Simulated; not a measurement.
**Run report: GeHF₃, single-point calculation**

- system: GeHF₃
- method: RKS wB97X-V/def2-TZVPP

The geometry comes from this level: PBE0-D4/def2-TZVP.

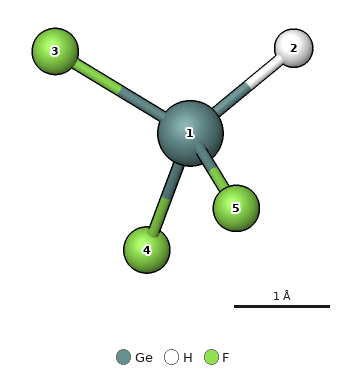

Fig. 1: The structure (ball-and-stick view, seen at an oblique angle; atoms are numbered from 1 in the order of the input). Sticks mark near contacts.

**Summary**

| quantity | value |
| --- | --- |
| outcome | converged |
| total energy | −64684.0993 eV |
| SCF solution under orbital rotations | stable |
| hardware | 8 threads of Arm Neoverse V1, 23 GiB of memory available, shared host |
| wall time | 1.4 s (CPU time 9.1 s) |
| peak memory | 0.46 GiB |

**Input**
```yaml
crystal:
  periodic: [false, false, false]
  atoms:
    - {symbol: Ge, position_ang: [-0.998201, 0.225405, -0.076266]}
    - {symbol: H, position_ang: [-1.127160, -1.074187, 0.694251]}
    - {symbol: F, position_ang: [-0.223638, 0.014307, -1.582931]}
    - {symbol: F, position_ang: [-2.513672, 0.937439, -0.409284]}
    - {symbol: F, position_ang: [-0.091309, 1.397198, 0.771670]}
basis:
  gaussian: {orbitals: def2-TZVPP}
hamiltonian: {xc: {name: wB97X-V}}
```

Command:
```bash
dft run in.yaml --threads 8 --pin off --events-out ev --progress --plain --max-ram 19148MiB
```

**Log**
```
Functional definition: wB97X-V
  name "wB97X-V"
  cite "Mardirossian & Head-Gordon, Phys. Chem. Chem. Phys. 16, 9904 (2014) doi:10.1039/C3CP54374A"
  cite "Becke, J. Chem. Phys. 107, 8554 (1997) doi:10.1063/1.475007"
  cite "Vydrov & Van Voorhis, J. Chem. Phys. 133, 244103 (2010) doi:10.1063/1.3521275"
  parameter omega = 0.3/bohr
  parameter cx = 0.167
  parameter cx1 = 0.603
  parameter cx2 = 1.194
  parameter css0 = 0.556
  parameter css1 = -0.257
  parameter cos0 = 1.219
  parameter cos1 = -1.850
  parameter b = 6.0
  parameter c = 0.01
  exchange = spin_sum(e_x_unif_sr(omega)*poly(b97_u_x, 1 - cx, cx1, cx2)) + cx*exact_x_sr(omega) + exact_x_lr(omega)
  correlation = spin_sum(e_c_pw_same_spin*poly(b97_u_same, css0, css1))
      + integral(e_c_pw_opposite_spin*poly(b97_u_opposite, cos0, cos1)) + vv10(b, c)
916 factors; their error is unknown
166 factors; integrals over basis functions are off by at most 4.6e-6 eV
mean field evaluation 1: about -64679.4183 eV, gradient 5.6e1 eV
mean field evaluation 2: about -64677.9832 eV, gradient 7.1e1 eV
mean field evaluation 4: about -64683.8969 eV, gradient 1.1e0 eV
mean field evaluation 8: about -64684.0993 eV, gradient 1.2e-2 eV
mean field -64684.09927205 eV, -2377.0968037906 hartree, gradient 8.1e-5 eV, S^2 0.000000; 0 other end points of the search recorded, 0 dependent functions left out
reference -64684.09927085 eV, -2377.0968037465 hartree; 30, 30 occupied and 125, 125 virtual orbitals, 916 factors
Total energy: -64684.09927085 eV, -2377.0968037465 hartree
```
